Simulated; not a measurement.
# Run report: Ni, single-point calculation

Ni (Fm-3m, 4 atoms in the cell), computed with DFT, LDA, PAW with the program's default frozen-core files, scalar-relativistic, spin-polarised.

The structure derives from an entry of the Crystallography Open Database. It belongs to a series of runs on one base structure; here: parallel moments, PAW files. Figures and captions count atoms from 1; the log counts them from 0 in places.

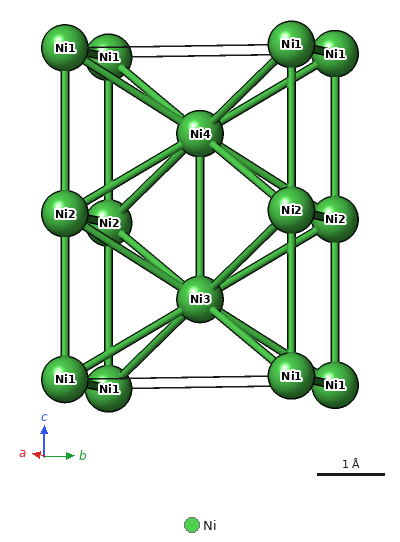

*The input geometry (ball-and-stick view of the cell of the calculation, seen at an oblique angle; atoms are numbered from 1 in the order of the input). An atom can appear more than once, as a periodic image.*

### Key numbers

```tsv
quantity	value
outcome	converged
space group (tolerance 0.01 Å)	Fm-3m (225)
electrons treated	72
free energy	−23093.4057 eV
Fermi energy	17.572 eV
net moment of the cell	2.42 μB
integrated absolute moment	2.67 μB
pressure	−17.49 GPa
largest force (length of the vector)	under 0.001 eV/Å
hardware	2 threads of Intel Xeon (Emerald Rapids), 32 GiB of memory available, shared host
wall time	12 s (CPU time 24 s)
peak memory	0.68 GiB
```

### Remarks

The cell is under a tension of 17.5 GPa at this level, so it is not at its equilibrium volume.

### The input
```yaml
crystal:
  lattice:
    - [0.0, 1.761935, 1.761935]
    - [-3.52387, 0.0, 0.0]
    - [0.0, -3.52387, 3.52387]
  atoms:
    - { symbol: Ni, position: [0.0, 0.0, 0.0], spin: 1.5 }
    - { symbol: Ni, position: [0.0, 0.0, 0.5], spin: 1.5 }
    - { symbol: Ni, position: [0.5, 0.5, 0.25], spin: 1.5 }
    - { symbol: Ni, position: [0.5, 0.5, 0.75], spin: 1.5 }
magnetization:
  spin_polarized: true
kpoints:
  mp_grid: { grid: [12, 9, 6] }
scf:
  occupations: { method: fermi_dirac, width: 0.1 }
  lower_state_search: "off"
hamiltonian:
  xc: lda
  pseudopotentials: { kind: paw }
output:
  forces: true
  stress: true
  eigenvalues: true
  write_density: true
  write_potential: true
  elf: true
  volumetric_format: npy
```

Command:
```bash
dft run input.yaml --threads 2 --pin off --max-ram 6144MiB --backend cpu --events-out ev --progress --plain --runs-dir out
```

### What the program printed
```
Engine: dft, x86_64-unknown-linux-gnu
Pseudopotentials: kind: paw
Pseudopotential: Ni, paw, valence charge 18, recommended cutoff 420 eV (normal), Ni.paw
Functional definition: SPW92
  exchange = slater_x
  correlation = pw_c
Crystal: 4 atoms, lattice volume = 43.758 Å³
Basis set: ecut = 420 eV, 839 PW (Γ)
Bands: 47, of which v1, the nominal top of the filled ones, is band 36 counted from 1 (35 counted from 0)
Symmetry: 32 space group operations
Space group: Fm-3m (ITA 225), of the structure as read, at distance tolerance 3.5e-5 Å
Magnetic group: BNS 225.116 (UNI 1618), of the structure as read, at distance tolerance 3.5e-5 Å
k-points: 140 of 648
Non-local potential: Ni, projectors of the file, l = 0: 3, l = 1: 2, l = 2: 3, l = 3: 1
PAW form: soft (Blöchl's): semilocal exchange-correlation on the pseudo side does not see the compensation charge
PAW frozen core: Ni, regenerated for the run's functional, and the local potential with it (the file was generated under x = pbe(κ = 0.804, μ = 0.2195149727645171), c = pbe(β = 0.06672455060314922))
PAW one-centre angular grid: Ni, 590 points (default); XC on 64 Gauss nodes
Initial density: superposition of atomic densities (chi_scale 0.1, normalization cell)
Starting moments: Σ|m| = 6 μB on 4 of 4 sites
Initial wavefunctions: pseudopotential atomic-orbital guess
Functional: x = slater, c = lda
iter 1 solved again at ethr=2.47e-5 eV; its pass at ethr=3.10e-3 eV (dr2=1.78e-2 eV) is discarded
SCF iter   1: F=—  HF=-23092.917676 eV  |F-HF|=—  |Δ(HF+E_count)|=         —  Δρ=7.10e-2 (↑7.10e-2 ↓7.03e-2)  dr2=1.79e-2  dr2_m=1.98e0  M=3.244 μB ∫|m|=3.481 μB  β_m=0.30  ethr=2.47e-5  ⟨swp⟩=2.0  Hψ=67242  notcnv=0
preconditioner: auto → Kerker (q_TF=auto, 2.964 Å⁻¹)  [metal: Δε(μ)=0.020 eV  Ē_g=10.586 eV  σ=0.100 eV  W_gap=0.05  n_scr=16 (ndim 8)  ℏωp=35.5 eV  f_vac=0.000  D(μ)=6.33/eV (n_scr^D=96)]
spin=Collinear: Kerker preconditioning applied to the charge; magnetization (m = ρ↑ − ρ↓) channel mixes plain (no charge-response kernel on spin).
SCF iter   2: F=—  HF=-23093.118297 eV  |F-HF|=—  |Δ(HF+E_count)|=   2.01e-1  Δρ=6.21e-2 (↑5.13e-2 ↓6.21e-2)  dr2=3.99e-2  dr2_m=1.27e0  M=3.045 μB ∫|m|=3.316 μB  β_m=0.30  ethr=2.47e-5  ⟨swp⟩=2.0  Hψ=21833  notcnv=0
SCF iter   3: F=—  HF=-23093.241788 eV  |F-HF|=—  |Δ(HF+E_count)|=   1.23e-1  Δρ=4.92e-2 (↑3.93e-2 ↓4.92e-2)  dr2=3.46e-2  dr2_m=7.76e-1  M=2.928 μB ∫|m|=3.214 μB  β_m=0.30  ethr=2.47e-5  ⟨swp⟩=1.8  Hψ=16191  notcnv=0
SCF iter   4: F=—  HF=-23093.311585 eV  |F-HF|=—  |Δ(HF+E_count)|=   6.98e-2  Δρ=3.52e-2 (↑3.52e-2 ↓3.34e-2)  dr2=1.32e-3  dr2_m=4.70e-1  M=2.845 μB ∫|m|=3.136 μB  β_m=0.30  ethr=2.47e-5  ⟨swp⟩=2.0  Hψ=26249  notcnv=0
SCF iter   5: F=—  HF=-23093.348812 eV  |F-HF|=—  |Δ(HF+E_count)|=   3.72e-2  Δρ=2.80e-2 (↑2.62e-2 ↓2.80e-2)  dr2=2.47e-3  dr2_m=2.93e-1  M=2.771 μB ∫|m|=3.065 μB  β_m=0.30  ethr=1.84e-6  ⟨swp⟩=2.0  Hψ=21568  notcnv=0
SCF iter   6: F=—  HF=-23093.370809 eV  |F-HF|=—  |Δ(HF+E_count)|=   2.20e-2  Δρ=2.24e-2 (↑2.24e-2 ↓1.95e-2)  dr2=2.36e-3  dr2_m=1.76e-1  M=2.725 μB ∫|m|=3.019 μB  β_m=0.30  ethr=1.84e-6  ⟨swp⟩=2.0  Hψ=20675  notcnv=0
SCF iter   7: F=—  HF=-23093.383474 eV  |F-HF|=—  |Δ(HF+E_count)|=   1.27e-2  Δρ=1.76e-2 (↑1.76e-2 ↓1.62e-2)  dr2=5.85e-4  dr2_m=1.14e-1  M=2.674 μB ∫|m|=2.968 μB  β_m=0.30  ethr=1.84e-6  ⟨swp⟩=1.5  Hψ=15320  notcnv=0  defer=3
SCF iter   8: F=—  HF=-23093.391312 eV  |F-HF|=—  |Δ(HF+E_count)|=   7.84e-3  Δρ=1.40e-2 (↑1.40e-2 ↓1.33e-2)  dr2=1.13e-4  dr2_m=7.48e-2  M=2.633 μB ∫|m|=2.924 μB  β_m=0.30  ethr=8.13e-7  ⟨swp⟩=2.5  Hψ=20862  notcnv=0  defer=3
Mixer restart at iter 8: flushing history
spin-set hold released at iteration 8 (site moments contracting): the magnetisation degrees of freedom join the quasi-Newton model from the next iteration; the mixer history was flushed
SCF iter   9: F=—  HF=-23093.396211 eV  |F-HF|=—  |Δ(HF+E_count)|=   4.90e-3  Δρ=1.12e-2 (↑1.12e-2 ↓1.11e-2)  dr2=2.95e-6  dr2_m=5.00e-2  M=2.598 μB ∫|m|=2.886 μB  β_m=0.49  ethr=1.57e-7  ⟨swp⟩=2.1  Hψ=20145  notcnv=0  defer=3
SCF iter  10: F=—  HF=-23093.404973 eV  |F-HF|=—  |Δ(HF+E_count)|=   8.76e-3  Δρ=3.85e-3 (↑3.85e-3 ↓2.67e-3)  dr2=2.86e-4  dr2_m=4.26e-3  M=2.476 μB ∫|m|=2.748 μB  β_m=0.60  ethr=4.10e-9  ⟨swp⟩=3.3  Hψ=31155  notcnv=0  defer=3
SCF iter  11: F=—  HF=-23093.405703 eV  |F-HF|=—  |Δ(HF+E_count)|=   7.30e-4  Δρ=1.27e-3 (↑1.70e-4 ↓1.27e-3)  dr2=4.03e-4  dr2_m=1.69e-4  M=2.421 μB ∫|m|=2.683 μB  β_m=0.62  ethr=4.10e-9  ⟨swp⟩=3.1  Hψ=30973  notcnv=0  defer=3
SCF iter  12: F=—  HF=-23093.405682 eV  |F-HF|=—  |Δ(HF+E_count)|=   2.12e-5  Δρ=2.46e-4 (↑2.46e-4 ↓2.38e-4)  dr2=2.33e-6  dr2_m=2.22e-5  M=2.417 μB ∫|m|=2.674 μB  β_m=0.81  ethr=4.10e-9  ⟨swp⟩=3.1  Hψ=27700  notcnv=0  defer=3
SCF iter  13: F=—  HF=-23093.405710 eV  |F-HF|=—  |Δ(HF+E_count)|=   2.79e-5  Δρ=1.53e-4 (↑4.49e-5 ↓1.53e-4)  dr2=6.10e-6  dr2_m=2.22e-6  M=2.415 μB ∫|m|=2.668 μB  β_m=0.90  ethr=3.23e-9  ⟨swp⟩=2.0  Hψ=22541  notcnv=0  defer=3
SCF iter  14: F=—  HF=-23093.405710 eV  |F-HF|=—  |Δ(HF+E_count)|=   1.13e-7  Δρ=3.24e-5 (↑3.24e-5 ↓4.21e-6)  dr2=2.52e-7  dr2_m=1.03e-7  M=2.416 μB ∫|m|=2.669 μB  β_m=0.85  ethr=3.23e-9  ⟨swp⟩=2.1  Hψ=17395  notcnv=0  defer=3
SCF iter  15: F=-23093.405710 eV  HF=-23093.405710 eV  |F-HF|=4.27e-9  |Δ(HF+E_count)|=   2.48e-8  Δρ=6.22e-6 (↑1.81e-6 ↓6.22e-6)  dr2=1.34e-8  dr2_m=2.19e-9  M=2.416 μB ∫|m|=2.669 μB  ethr=1.39e-10  ⟨swp⟩=8.4  Hψ=88645  notcnv=0
SCF 1 converged in 15 iterations: F = -23093.405710 eV  dr2 = 1.34e-8
  greatest PAW one-centre occupation: 1.002 electrons in one spin orbital (limit 2), on the Ni atom at site 3 (counted from 0), in its partial waves of l = 1
```

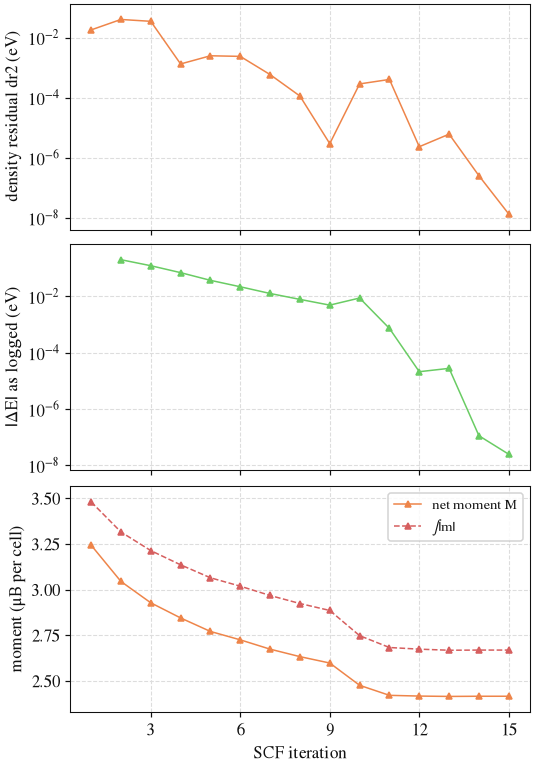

*Convergence of the self-consistent field: density residual dr2, size of the energy change and magnetic moment against the SCF iteration.*

The residual falls unevenly and jumps up by a factor of two or more 3 times on the way down. The net moment goes from 3.2 to 2.4 μB per cell.

```
SCF converged after 15 iterations
Magnetization: 2.4157 μB (37.2078 up, 34.7922 down)
Absolute magnetization: 2.6714 μB (∫|ρ↑−ρ↓|, with the PAW one-centre terms)
Spin contamination: 0.0177 ħ² per cell (⟨S²⟩ above its minimum at these occupations)
Per-site moments (μB) at R_I (Å): [(0.6317554433433308, 1.0278478538706834), (0.6317554433433309, 1.0278478538706834), (0.6317554433433309, 1.0278478538706834), (0.6317554433433309, 1.0278478538706834)]
Free energy (F): -23093.405710 eV
Harris-Foulkes:  -23093.405710 eV  (|F-HF|=4.27e-9)
Internal energy: -23093.175796 eV  (E = F + TS)
E sigma→0 (E₀):  -23093.290753 eV
Entropy (-TS):   -0.229913 eV (-57.478 meV/atom)
Fermi energy:    17.571974 eV
--- Per-component energies (eV) ---
  E_band       = -1160.665179
  E_kinetic    = 1130.680557
  E_local      = -13792.007451  (includes V_loc(G=0)·N_el)
  E_nonlocal   = 2553.796387
  E_hartree    = 5742.173028
  E_xc         = -337.864571
  E_vxc        = -437.360871  (∫ρ·V_xc dr)
  E_paw        = -6251.286477  (= ΣΔE_a)
  E_vpaw       = -2100.104345  (= ΣTr[D̂ρ^β])
  E_aug_tail   = 0.002026  (compensation charges beyond the density's cutoff)
  E_ewald      = -12140.405777
  E_core_change = 1.736482  (= ΣΔE_core)
  E_smearing   = -0.229913  (= −TS)
  E_closure    = -0.000000  (closes the sum)
  Σ components = -23093.405710   (vs F -23093.405710, Δ=0.00e0)
--- Forces (eV/Å), atoms counted from 1 ---
  atom   1  Ni     0.00000000     0.00000000    -0.00000000
  atom   2  Ni     0.00000000     0.00000000    -0.00000000
  atom   3  Ni     0.00000000     0.00000000     0.00000000
  atom   4  Ni    -0.00000000     0.00000000    -0.00000000
  max |Σ_I F_I| component: 1.39e-28 eV/Å
--- Stress (GPa, compression-positive) ---
      -17.501622       0.000000       0.000000
       -0.000000     -17.491093      -0.000001
        0.000000      -0.000001     -17.491093
  P = ⅓ Tr σ = -17.4946 GPa (-174.946 kbar)
--- Band table (eV; the first three rows and the last of 280) ---
  k-point 0 ↑: bands = ["-85.1794", "-85.1452", "-85.1452", "-85.1339", "-46.0693", "-46.0194", "-46.0194", "-45.9545", "-45.9545", "-45.9442", "-45.9442", "-45.8936", "-45.8936", "-45.8615", "-45.8615", "-45.8609", "8.5096", "12.9382", "13.3222", "13.3222", "13.4305", "14.5601", "14.5601", "14.8578", "14.8578", "15.2116", "15.2116", "15.2118", "15.9184", "15.9184", "16.2710", "16.2710", "16.3560", "16.3570", "17.0746", "17.2035", "17.2035", "18.5691", "18.5691", "19.9313", "26.7089", "29.0045", "29.0045", "30.3379", "30.3379", "32.2097", "32.2097"]
  k-point 1 ↑: bands = ["-85.1778", "-85.1518", "-85.1401", "-85.1339", "-46.0651", "-46.0222", "-46.0010", "-45.9822", "-45.9506", "-45.9422", "-45.9282", "-45.9049", "-45.8835", "-45.8708", "-45.8637", "-45.8623", "8.6902", "12.3196", "13.0319", "13.4907", "13.8792", "14.5009", "14.5545", "14.7129", "15.1598", "15.1626", "15.2493", "15.2605", "15.8963", "16.0073", "16.0389", "16.3171", "16.3614", "16.5262", "16.8325", "16.9970", "17.1743", "17.5624", "20.1323", "20.4830", "26.7537", "26.9118", "28.9440", "30.5791", "31.2547", "32.1696", "32.4835"]
  k-point 2 ↑: bands = ["-85.1735", "-85.1594", "-85.1367", "-85.1341", "-46.0527", "-46.0109", "-46.0093", "-45.9698", "-45.9678", "-45.9363", "-45.9166", "-45.9050", "-45.8964", "-45.8752", "-45.8722", "-45.8648", "9.2207", "11.1469", "13.2868", "13.6609", "13.9313", "14.1590", "14.6622", "15.0206", "15.0320", "15.3593", "15.3731", "15.3733", "15.7546", "15.9601", "16.1519", "16.2136", "16.2494", "16.4000", "16.7557", "16.7905", "16.9331", "17.0874", "21.7050", "22.2587", "24.9851", "26.8146", "27.8534", "27.9770", "33.2776", "33.6456", "34.4029"]
  k-point 139 ↓: bands = ["-84.3748", "-84.3748", "-84.3748", "-84.3748", "-45.3157", "-45.3157", "-45.3157", "-45.3157", "-45.2112", "-45.2112", "-45.2112", "-45.2112", "-45.1718", "-45.1718", "-45.1718", "-45.1718", "14.0660", "14.0660", "14.0660", "14.0660", "14.9015", "14.9015", "14.9015", "14.9015", "15.6255", "15.6255", "15.6255", "15.6255", "16.4401", "16.4401", "16.4401", "16.4401", "17.6697", "17.6697", "17.6697", "17.6697", "21.1179", "21.1179", "21.1179", "21.1179", "24.0504", "24.0504", "24.0504", "24.0504", "33.3547", "33.3547", "33.3547"]
```

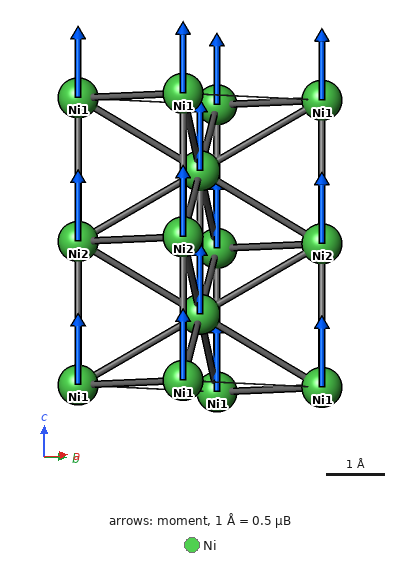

*Magnetic moments of the sites as blue arrows (ball-and-stick view of the cell of the calculation, seen at an oblique angle; atoms are numbered from 1 in the order of the input); small moments hardly show. The run is collinear, so the axis drawn is arbitrary.*

Site moments: all 4 Ni atoms (0.63 μB). They are counted near the atoms and needn't add up to the moment of the cell.

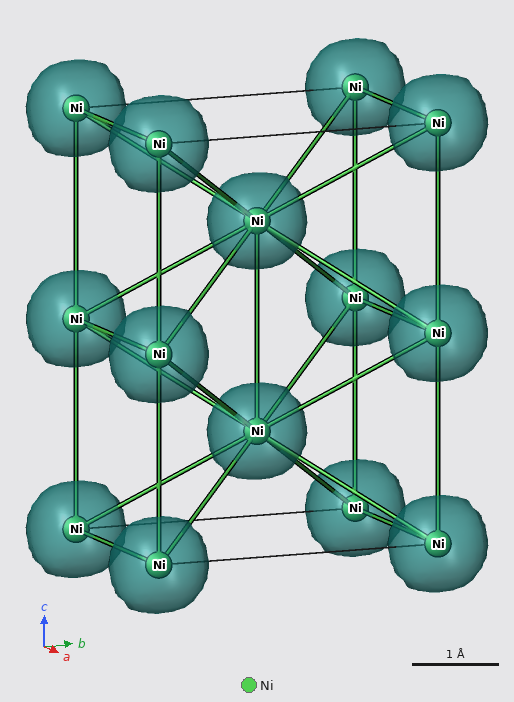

*Isosurfaces of the spin density at +0.2 (teal) and −0.2 e/Å³ (pink), seen slightly off an axis. Sticks mark near contacts. The outline is the calculation cell.*

The cell of the calculation (4 atoms) carries 2.4 μB net. Only one sign reaches the isovalue. In a PAW calculation such maps are meaningful between the atoms, not at the nuclei.

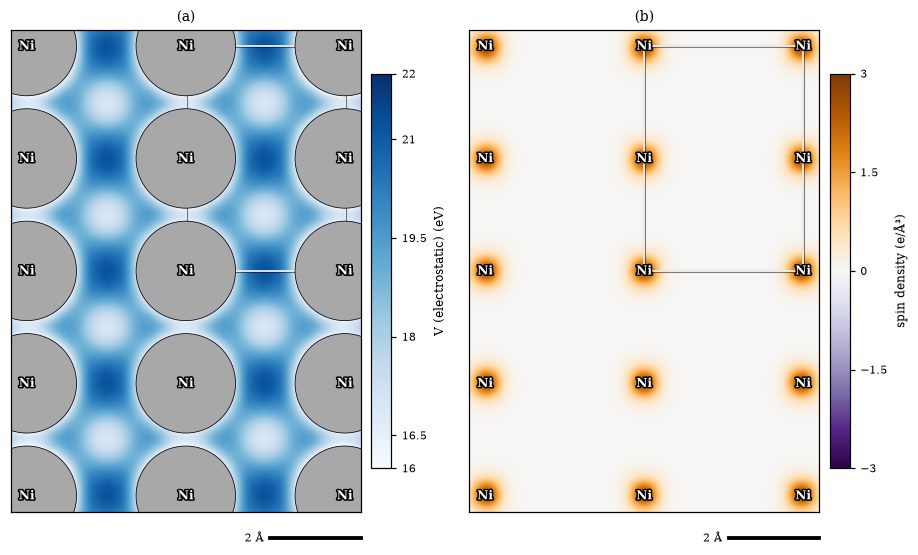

*(a) electrostatic potential energy of an electron; (b) spin density (up minus down) on the (100) plane of the calculation cell. Grey discs, where drawn, cover atomic cores.*

Atoms in the plane: Ni. The cell of the calculation (4 atoms) carries 2.4 μB net. Outside the cores the potential energy rises away from the atoms and is highest about 1.7 Å from the nearest atoms; outside the discs it spans about 5 eV, and its zero is arbitrary.
